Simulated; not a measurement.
# Neighbours in GdClO, shell by shell

GdClO, tetragonal, space group P4/nmm (No. 129), with a = 3.929 Å and c = 6.667 Å. Cell and atoms were relaxed with PBE with D3(BJ) dispersion.

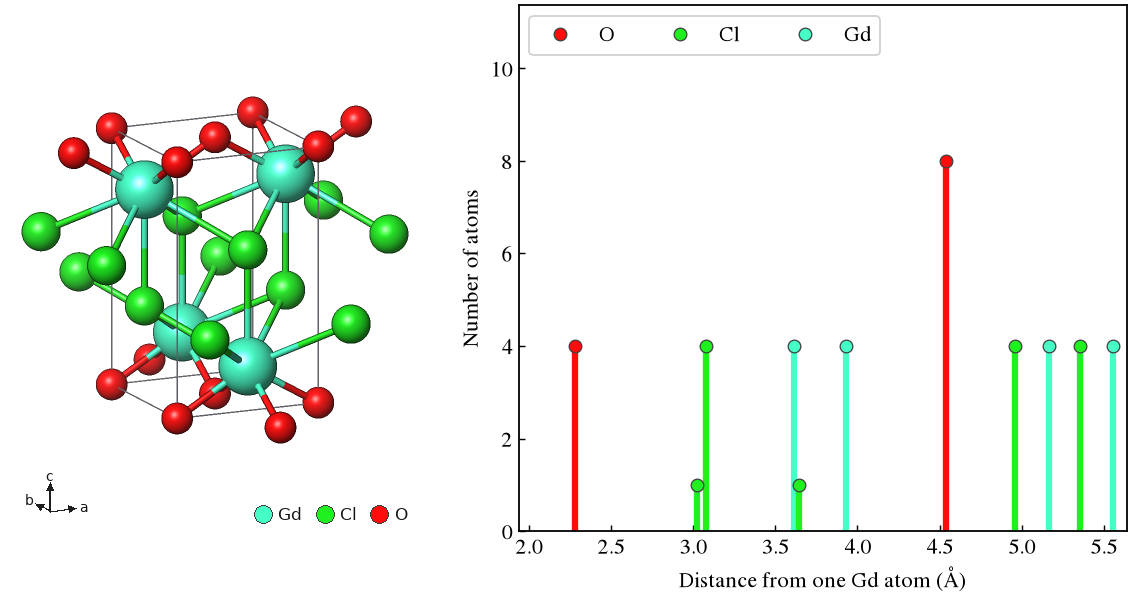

Counting outward from one Gd, the atoms come in shells: 4 O at 2.28 Å, 1 Cl at 3.03 Å, 4 Cl at 3.08 Å and 4 Gd at 3.61 Å. A pair distribution function has its peaks at these distances, each broadened by the atoms' motion. The nearest other Gd atoms lie 3.61 Å away, 1.59 times as far as the first shell.

| distance (Å) | element | atoms |
| --- | --- | --- |
| 2.279 | O | 4 |
| 3.025 | Cl | 1 |
| 3.081 | Cl | 4 |
| 3.613 | Gd | 4 |
| 3.642 | Cl | 1 |
| 3.929 | Gd | 4 |
| 4.542 | O | 8 |
| 4.958 | Cl | 4 |
| 5.167 | Gd | 4 |
| 5.357 | Cl | 4 |
| 5.556 | Gd | 4 |

Whether GdClO takes this structure at room conditions isn't tested here.

Measured cost: 51 s on 4 threads of Arm Neoverse V1, shared host (cell relaxation, PBE+D3(BJ), spin-polarised, GdClO, 6 atoms, k-mesh 6×6×4, cutoff 420 eV).
